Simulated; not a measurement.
# TlCl (Fm-3m): a volume series of phonon spectra, part 3 of 4

Wanted: mode Grüneisen parameters of TlCl and a free-energy fit over volumes. The starting cell is a computed one from a database.

DFT LDA, scalar-relativistic, plane waves, PAW.

So far, highest frequency (cm⁻¹): step 6 (phonons, V/V0 1) 167.

### 7. A cell at another volume, V/V0 1.015

Symmetry fixes every atom, so a single point at the scaled cell gives the energy and pressure of this member.

The cell differs from the one that the last finished run ended in (a 4.382 → 4.404 Å, b 4.382 → 4.404 Å, c 4.382 → 4.404 Å).

Contents of input.yaml:

```yaml
crystal:
  lattice:
    - [0.0, 3.1138468997, 3.1138468997]
    - [3.1138468997, 0.0, 3.1138468997]
    - [3.1138468997, 3.1138468997, 0.0]
  atoms:
    - { symbol: Tl, position: [0.0, 0.0, 0.0] }
    - { symbol: Cl, position: [0.5, 0.5, 0.5] }
kpoints:
  mp_grid: { grid: [8, 8, 8] }
hamiltonian:
  xc: lda
scf:
  occupations: { method: fixed }
output:
  forces: true
  stress: true
  eigenvalues: true
  write_density: true
  write_potential: true
  elf: true
  volumetric_format: npy
```

Launch:

```console
$ dft run input.yaml --threads 2 --pin off --max-ram 5120MiB --backend cpu --events-out ev --progress --plain --runs-dir out
```

Numbers of over 12 decimals in the logs are rounded to 6 here.

Output:

```text
[...]
Crystal: 2 atoms, lattice volume = 60.384 Å³
Basis set: ecut = 420 eV, 1243 PW (Γ)
Bands: 14, of which v1, the nominal top of the filled ones, is band 10 counted from 1 (9 counted from 0)
Symmetry: 48 space group operations
[...]
k-points: 29 of 512
[...]
SCF iter   1: F=—  HF=-12192.419133 eV  |F-HF|=—  |Δ(HF+E_count)|=         —  Δρ=6.73e-3  dr2=4.21e-2  ethr=1.77e-3  ⟨swp⟩=4.0  Hψ=1876  notcnv=0  defer=25
[...]
SCF iter   6: F=-12192.403298 eV  HF=-12192.403298 eV  |F-HF|=2.47e-10  |Δ(HF+E_count)|=   8.47e-8  Δρ=3.05e-6  dr2=3.31e-9  ethr=5.00e-10  ⟨swp⟩=9.3  Hψ=2813  notcnv=0
SCF 1 converged in 6 iterations: F = -12192.403298 eV  dr2 = 3.31e-9
[...]
SCF converged after 6 iterations
Free energy (F): -12192.403298 eV
[...]
Internal energy: -12192.403298 eV  (E = F + TS)
E sigma→0 (E₀):  -12192.403298 eV
Fermi energy:    4.704999 eV
[...]
--- Stress (GPa, compression-positive) ---
       -0.422896       0.000000       0.000000
       -0.000000      -0.422896       0.000000
       -0.000000      -0.000000      -0.422896
  P = ⅓ Tr σ = -0.4229 GPa (-4.229 kbar)
--- Band table (eV; the first three rows and the last of 29) ---
  k-point 0: bands = [... 6 lower, 0.2888, 2.3377, 2.3377, 2.3377, 11.6592, 11.6592, 11.6592, 13.1606]
  k-point 1: bands = [... 6 lower, -0.0145, 2.3707, 2.3707, 2.7219, 10.2937, 11.0182, 11.0182, 13.0271]
  k-point 2: bands = [... 6 lower, -0.5347, 2.4543, 2.4543, 3.4842, 8.5171, 10.0352, 10.0352, 12.9703]
  k-point 28: bands = [... 6 lower, -0.0157, 1.2966, 1.2966, 3.5475, 8.7589, 9.4908, 9.4908, 14.2457]
```

Run time: 1.1 s. Hardware: 2 threads of Arm Neoverse V2, shared host; peak memory 0.3 GiB.

Numbers from this step:

- pressure: -0.4229 GPa
- gap on the k-mesh: 1.789 eV
- volume per atom: 30.19 Å³

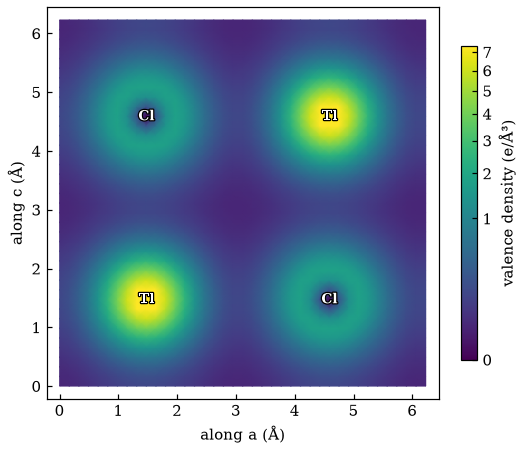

Valence density in the ac plane of the conventional cell at fractional y = 0.000, with atoms of Tl and Cl within 0.2 Å of it. It is the smooth field of the valence electrons, not physical close to the nuclei. The map starts off the cell's origin, so that atoms lie inside it. The colour scale is stretched toward low values.

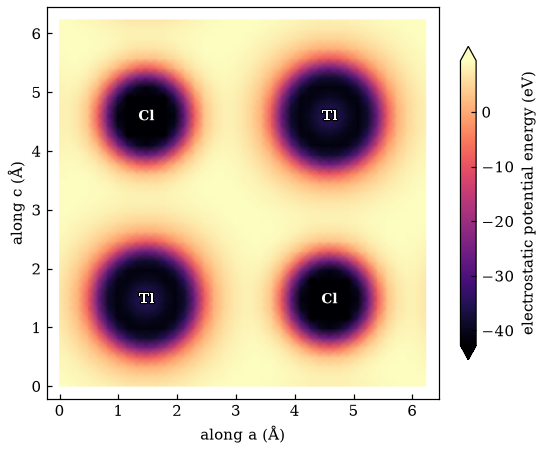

Electrostatic potential energy in the ac plane of the conventional cell at fractional y = 0.000, with atoms of Tl and Cl within 0.2 Å of it. With pseudopotentials it is smooth inside the atoms' cores, unlike the true potential. The map starts off the cell's origin, so that atoms lie inside it.

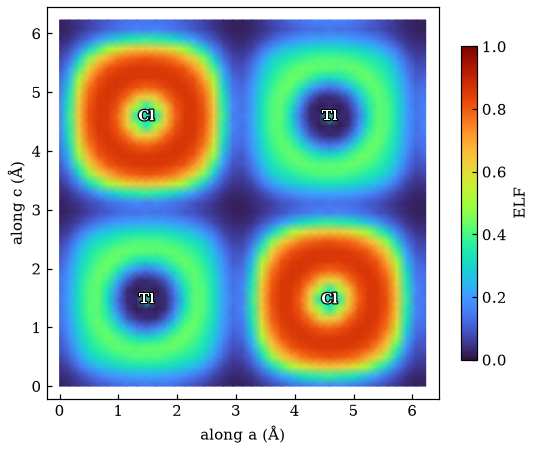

ELF in the ac plane of the conventional cell at fractional y = 0.000, with atoms of Tl and Cl within 0.2 Å of it. It is the smooth field of the valence electrons, not physical close to the nuclei. The map starts off the cell's origin, so that atoms lie inside it.

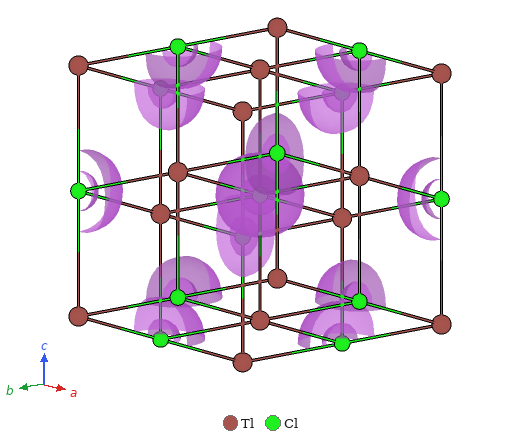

Surface of ELF = 0.79.

At this level the gap is 1.79 eV on the k-mesh of the self-consistent run, which can miss the band edges.

### 8. Phonons, V/V0 1.015

The same q-mesh and k-mesh are kept at every volume, so that much of their error can cancel in the differences.

input.yaml, the sections that differ from step 7:

```yaml
output:
  eigenvalues: true
phonons:
  method: dfpt
  dielectric: true
  rigid_motions: translations
  qmesh: [4, 4, 4]
  temperatures: { t_max: 1000, t_step: 50 }
  qpath:
    path:
      - [[0.0, 0.0, 0.0], [0.5, 0.0, 0.5], [0.625, 0.25, 0.625]]
      - [[0.375, 0.375, 0.75], [0.0, 0.0, 0.0], [0.5, 0.5, 0.5], [0.5, 0.25, 0.75], [0.5, 0.0, 0.5]]
    npoints: 10
# crystal, kpoints, hamiltonian, scf: as in step 7
```

Output:

```text
[...]
Crystal: 2 atoms, lattice volume = 60.384 Å³
Basis set: ecut = 420 eV, 1243 PW (Γ), exchange–correlation on 60×60×60 points (8 copies of the dense FFT grid, shifted against one another)
Bands: 14, of which v1, the nominal top of the filled ones, is band 10 counted from 1 (9 counted from 0)
Symmetry: 48 space group operations
k-points: 59 of 512 (irreducible under 8 space group operations, time reversal used)
[...]
163.41      1             2.8009
--- Phonons (arbitrary-q DFPT): 8 irreducible q on the 4×4×4 mesh ---
[...]
interpolated dispersion: 63 rows × 6 modes
[...]
zero-point energy: 0.027778 eV/cell   skipped modes (ω ≤ 0): 3   left out of the sums: 6.25e-5 of the cell's modes: C_V's classical limit lies that fraction below 3 k_B per atom; for a crystal, a wire or a layer, F and S can be off by more, and a phonons.interpolated_qmesh denser along its periods is the remedy for the sampling
[key lines of the parts left out:]
SCF converged after 7 iterations
Free energy (F): -12192.403299 eV
Fermi energy:    4.704965 eV
```

Wall time 3.2 min (2 threads); peak memory 1.1 GiB; 6.3 min of CPU time.

No mode is imaginary beyond numerical noise at the solved wavevectors. The highest zone-centre mode (no LO–TO term) moved by -5.3 % for a volume change of +1.5 %.

### 9. A cell at another volume, V/V0 0.985

Symmetry fixes every atom, so a single point at the scaled cell gives the energy and pressure of this member.

The cell differs from the one that the last finished run ended in (a 4.404 → 4.360 Å, b 4.404 → 4.360 Å, c 4.404 → 4.360 Å).

input.yaml, the sections that differ from step 8:

```yaml
crystal:
  lattice:
    - [0.0, 3.0828612929, 3.0828612929]
    - [3.0828612929, 0.0, 3.0828612929]
    - [3.0828612929, 3.0828612929, 0.0]
  atoms:
    - { symbol: Tl, position: [0.0, 0.0, 0.0] }
    - { symbol: Cl, position: [0.5, 0.5, 0.5] }
output:
  forces: true
  stress: true
  eigenvalues: true
# kpoints, hamiltonian, scf: as in step 8
# phonons: removed
```

Output:

```text
[...]
Crystal: 2 atoms, lattice volume = 58.599 Å³
Basis set: ecut = 420 eV, 1139 PW (Γ)
Bands: 14, of which v1, the nominal top of the filled ones, is band 10 counted from 1 (9 counted from 0)
Symmetry: 48 space group operations
[...]
k-points: 29 of 512
[...]
P = ⅓ Tr σ = 0.4576 GPa (4.576 kbar)
--- Band table (eV; the first three rows and the last of 29) ---
  k-point 0: bands = [... 6 lower, 0.6386, 2.5909, 2.5909, 2.5909, 12.1514, 12.1514, 12.1514, 13.5106]
  k-point 1: bands = [... 6 lower, 0.2933, 2.6276, 2.6276, 3.0184, 10.7256, 11.4605, 11.4605, 13.4081]
  k-point 2: bands = [... 6 lower, -0.2781, 2.7203, 2.7203, 3.8374, 8.9024, 10.4284, 10.4284, 13.3636]
  k-point 28: bands = [... 6 lower, 0.2540, 1.4993, 1.4993, 3.9102, 9.1372, 9.8931, 9.8931, 14.6677]
[key lines of the parts left out:]
SCF converged after 6 iterations
Free energy (F): -12192.403246 eV
Fermi energy:    5.144564 eV
```

Wall time 0.74 s (2 threads); peak memory 0.29 GiB; 1.3 s of CPU time.

The run ends at a pressure of 0.46 GPa.

### 10. Phonons, V/V0 0.985

The same q-mesh and k-mesh are kept at every volume, so that much of their error can cancel in the differences.

input.yaml, the sections that differ from step 9:

```yaml
output:
  eigenvalues: true
phonons:
  method: dfpt
  dielectric: true
  rigid_motions: translations
  qmesh: [4, 4, 4]
  temperatures: { t_max: 1000, t_step: 50 }
  qpath:
    path:
      - [[0.0, 0.0, 0.0], [0.5, 0.0, 0.5], [0.625, 0.25, 0.625]]
      - [[0.375, 0.375, 0.75], [0.0, 0.0, 0.0], [0.5, 0.5, 0.5], [0.5, 0.25, 0.75], [0.5, 0.0, 0.5]]
    npoints: 10
# crystal, kpoints, hamiltonian, scf: as in step 9
```

Output:

```text
[...]
Crystal: 2 atoms, lattice volume = 58.599 Å³
Basis set: ecut = 420 eV, 1139 PW (Γ), exchange–correlation on 60×60×60 points (8 copies of the dense FFT grid, shifted against one another)
Bands: 14, of which v1, the nominal top of the filled ones, is band 10 counted from 1 (9 counted from 0)
Symmetry: 48 space group operations
k-points: 59 of 512 (irreducible under 8 space group operations, time reversal used)
[...]
optical modes at Γ + LO–TO along q̂ = [0.0000, 1.0000, 0.0000]:
      ω (cm⁻¹)  modes    IR ((D/Å)²/amu)
         94.16      2             5.7522
        169.38      1             2.8761
  optical modes at Γ + LO–TO along q̂ = [0.0000, 0.0000, 1.0000]:
      ω (cm⁻¹)  modes    IR ((D/Å)²/amu)
         94.16      2             5.7522
        169.38      1             2.8761
--- Phonons (arbitrary-q DFPT): 8 irreducible q on the 4×4×4 mesh ---
[...]
interpolated dispersion: 63 rows × 6 modes
[...]
[key lines of the parts left out:]
SCF converged after 7 iterations
Free energy (F): -12192.403247 eV
Fermi energy:    5.144538 eV
```

The job ended after 2.9 min (2 threads; peak memory 1.1 GiB; 5.7 min of CPU time).

The lowest solved frequency is -23.1 cm⁻¹, so the cell is unstable here and gives no valid free energy. The highest zone-centre mode (no LO–TO term) moved by +5.4 % for a volume change of -1.5 %.

### 11. Single point at a scaled cell, V/V0 1.03

Symmetry fixes every atom, so a single point at the scaled cell gives the energy and pressure of this member.

The cell differs from the one that the last finished run ended in (a 4.360 → 4.425 Å, b 4.360 → 4.425 Å, c 4.360 → 4.425 Å).

input.yaml, the sections that differ from step 10:

```yaml
crystal:
  lattice:
    - [0.0, 3.129111099, 3.129111099]
    - [3.129111099, 0.0, 3.129111099]
    - [3.129111099, 3.129111099, 0.0]
  atoms:
    - { symbol: Tl, position: [0.0, 0.0, 0.0] }
    - { symbol: Cl, position: [0.5, 0.5, 0.5] }
output:
  forces: true
  stress: true
  eigenvalues: true
# kpoints, hamiltonian, scf: as in step 10
# phonons: removed
```

Output:

```text
[...]
Crystal: 2 atoms, lattice volume = 61.276 Å³
Basis set: ecut = 420 eV, 1243 PW (Γ)
Bands: 14, of which v1, the nominal top of the filled ones, is band 10 counted from 1 (9 counted from 0)
Symmetry: 48 space group operations
[...]
k-points: 29 of 512
[...]
P = ⅓ Tr σ = -0.8074 GPa (-8.074 kbar)
--- Band table (eV; the first three rows and the last of 29) ---
  k-point 0: bands = [... 6 lower, 0.1222, 2.2172, 2.2172, 2.2172, 11.4237, 11.4237, 11.4237, 12.9932]
  k-point 1: bands = [... 6 lower, -0.1622, 2.2486, 2.2486, 2.5817, 10.0862, 10.8058, 10.8058, 12.8453]
  k-point 2: bands = [... 6 lower, -0.6581, 2.3280, 2.3280, 3.3168, 8.3327, 9.8463, 9.8463, 12.7823]
  k-point 28: bands = [... 6 lower, -0.1458, 1.2002, 1.2002, 3.3756, 8.5778, 9.2979, 9.2979, 14.0441]
[key lines of the parts left out:]
SCF converged after 6 iterations
Free energy (F): -12192.399862 eV
Fermi energy:    4.496339 eV
```

Elapsed: 0.87 s, on 2 threads; peak memory 0.29 GiB; 1.5 s of CPU time.

The run ends at a pressure of -0.81 GPa.

### 12. Phonons, V/V0 1.03

Phonons at this volume give one point of F(V, T); meshes stay fixed along the series.

input.yaml, the sections that differ from step 11:

```yaml
output:
  eigenvalues: true
phonons:
  method: dfpt
  dielectric: true
  rigid_motions: translations
  qmesh: [4, 4, 4]
  temperatures: { t_max: 1000, t_step: 50 }
  qpath:
    path:
      - [[0.0, 0.0, 0.0], [0.5, 0.0, 0.5], [0.625, 0.25, 0.625]]
      - [[0.375, 0.375, 0.75], [0.0, 0.0, 0.0], [0.5, 0.5, 0.5], [0.5, 0.25, 0.75], [0.5, 0.0, 0.5]]
    npoints: 10
# crystal, kpoints, hamiltonian, scf: as in step 11
```

Output:

```text
[...]
Crystal: 2 atoms, lattice volume = 61.276 Å³
Basis set: ecut = 420 eV, 1243 PW (Γ), exchange–correlation on 60×60×60 points (8 copies of the dense FFT grid, shifted against one another)
Bands: 14, of which v1, the nominal top of the filled ones, is band 10 counted from 1 (9 counted from 0)
Symmetry: 48 space group operations
k-points: 59 of 512 (irreducible under 8 space group operations, time reversal used)
[...]
optical modes at Γ + LO–TO along q̂ = [0.0000, 1.0000, 0.0000]:
      ω (cm⁻¹)  modes    IR ((D/Å)²/amu)
         79.80      2             5.5306
        160.51      1             2.7653
  optical modes at Γ + LO–TO along q̂ = [0.0000, 0.0000, 1.0000]:
      ω (cm⁻¹)  modes    IR ((D/Å)²/amu)
         79.80      2             5.5306
        160.51      1             2.7653
--- Phonons (arbitrary-q DFPT): 8 irreducible q on the 4×4×4 mesh ---
[...]
interpolated dispersion: 63 rows × 6 modes
[...]
[key lines of the parts left out:]
SCF converged after 7 iterations
Free energy (F): -12192.399863 eV
Fermi energy:    4.496283 eV
```

Run time: 3.2 min. Hardware: 2 threads; peak memory 1.1 GiB.

No mode is imaginary beyond numerical noise at the solved wavevectors. The highest zone-centre mode (no LO–TO term) moved by -10.7 % for a volume change of +3.0 %.

### 13. Single point at a scaled cell, V/V0 0.97

Symmetry fixes every atom, so a single point at the scaled cell gives the energy and pressure of this member.

The cell differs from the one that the last finished run ended in (a 4.425 → 4.338 Å, b 4.425 → 4.338 Å, c 4.425 → 4.338 Å).

input.yaml, the sections that differ from step 12:

```yaml
crystal:
  lattice:
    - [0.0, 3.067132135, 3.067132135]
    - [3.067132135, 0.0, 3.067132135]
    - [3.067132135, 3.067132135, 0.0]
  atoms:
    - { symbol: Tl, position: [0.0, 0.0, 0.0] }
    - { symbol: Cl, position: [0.5, 0.5, 0.5] }
output:
  forces: true
  stress: true
  eigenvalues: true
  write_density: true
  write_potential: true
  elf: true
  volumetric_format: npy
# kpoints, hamiltonian, scf: as in step 12
# phonons: removed
```

Output:

```text
[...]
Crystal: 2 atoms, lattice volume = 57.707 Å³
Basis set: ecut = 420 eV, 1139 PW (Γ)
Bands: 14, of which v1, the nominal top of the filled ones, is band 10 counted from 1 (9 counted from 0)
Symmetry: 48 space group operations
[...]
k-points: 29 of 512
[...]
P = ⅓ Tr σ = 0.9604 GPa (9.604 kbar)
--- Band table (eV; the first three rows and the last of 29) ---
  k-point 0: bands = [... 6 lower, 0.8223, 2.7239, 2.7239, 2.7239, 12.4086, 12.4086, 12.4086, 13.6934]
  k-point 1: bands = [... 6 lower, 0.4538, 2.7626, 2.7626, 3.1754, 10.9502, 11.6907, 11.6907, 13.6080]
  k-point 2: bands = [... 6 lower, -0.1444, 2.8605, 2.8605, 4.0238, 9.1037, 10.6331, 10.6331, 13.5694]
  k-point 28: bands = [... 6 lower, 0.3939, 1.6058, 1.6058, 4.1016, 9.3351, 10.1028, 10.1028, 14.8887]
[key lines of the parts left out:]
SCF converged after 6 iterations
Free energy (F): -12192.399320 eV
Fermi energy:    5.376114 eV
```

Wall time 0.97 s (2 threads); peak memory 0.29 GiB; 1.7 s of CPU time.

The run ends at a pressure of 0.96 GPa.

(Part 3 of 4 ends here.)

[Logs are printed without paths, hosts, clocks, repeated set-up lines and the standing remarks that a program may print on its own settings, such as how far it seeks lower states.]

[Hosts, paths, dates, database ids (printed as entryN), source tags and the programs' standing remarks are cut or masked in the printed files.]

[A step with changed settings may run another functional than the one named; its input shows which.]

[Of the runs on displaced cells, only some may be shown.]
